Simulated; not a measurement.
# Band structure of TlBr

TlBr in the cubic space group Pm3̄m, a = 3.980 Å. These bands were taken from a PBE calculation by the program (a plane-wave cutoff of 420 eV and 6 × 6 × 6 k-points). Dots are the computed points. Zero is the top of the valence band.

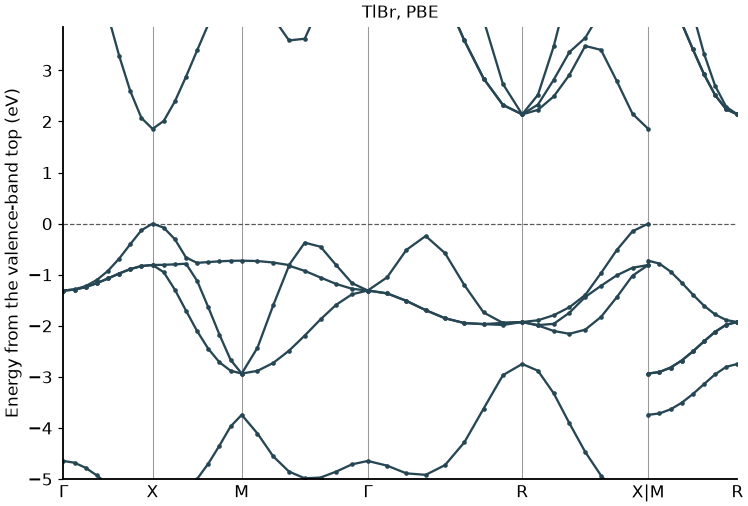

Both band edges lie at X on this path. The gap is 1.85 eV and direct on this path, to within 0.01 eV. PBE as a rule gives too small a gap, so the measured one is probably larger. The run leaves out spin–orbit coupling, which for Tl splits and shifts bands noticeably.

```
point  highest filled (eV)  lowest empty (eV)  difference (eV)
    Γ                −1.31               7.01             8.32
    X                 0.00               1.85             1.85
    M                −0.72               4.87             5.59
    R                −1.93               2.14             4.07
```

Some of these levels lie outside the frame of the plot.

The run (SCF and bands, PBE, TlBr, 2 atoms, k-mesh 6×6×6, cutoff 420 eV) took 0.73 s on 4 threads of Arm Neoverse V2, shared host.
